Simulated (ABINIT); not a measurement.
# Phonons of Ir with LDA and PBE

Iridium (Ir) in the cubic space group Fm3̄m. Each set was computed in ABINIT at the lattice constants that its functional gives at zero pressure. Both runs share their settings: phonons by linear response on a 4 × 4 × 4 mesh of wavevectors (a plane-wave cutoff of 816 eV and 12 × 12 × 12 k-points).

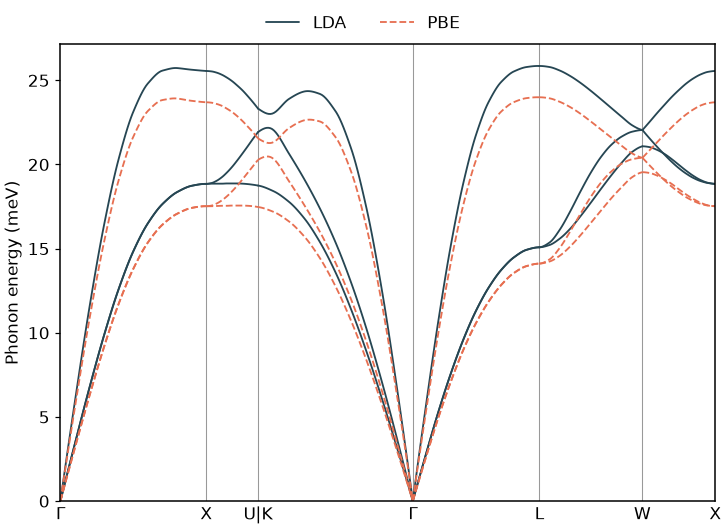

```
functional  lattice constants  highest frequency on the path
       LDA        a = 3.808 Å                       25.9 meV
       PBE        a = 3.867 Å                       24.0 meV
```

LDA has the smaller cell and the higher top frequency, PBE the larger cell and the lower: 4.8 % more volume goes with a top frequency 7.2 % lower. At X the lowest branch lies at 18.8 meV (LDA) and 17.5 meV (PBE).

Measured cost of this study's runs, whether or not they are used above (ABINIT, Ir, 1 atom, k-mesh 12×12×12, cutoff 30 Ha), on shared hosts:

| run | level | q-mesh | hardware | wall time |
| --- | --- | --- | --- | --- |
| single point | LDA | – | 4 MPI ranks of Arm Neoverse V2 | 8.1 s |
| phonons by linear response | LDA | 4×4×4 | 4 MPI ranks of Arm Neoverse V2 | 31 min |
| phonon dispersion | LDA | 4×4×4 | 1 thread of Arm Neoverse V2 | 0.58 s |
| single point | PBE | – | 8 MPI ranks of Arm Neoverse V1 | 6.4 s |
| phonons by linear response | PBE | 4×4×4 | 8 MPI ranks of Arm Neoverse V1 | 24 min |
| phonon dispersion | PBE | 4×4×4 | 1 thread of Arm Neoverse V1 | 0.51 s |

Each time is that of one step. Some steps read the files of earlier runs, which need not all be listed here.
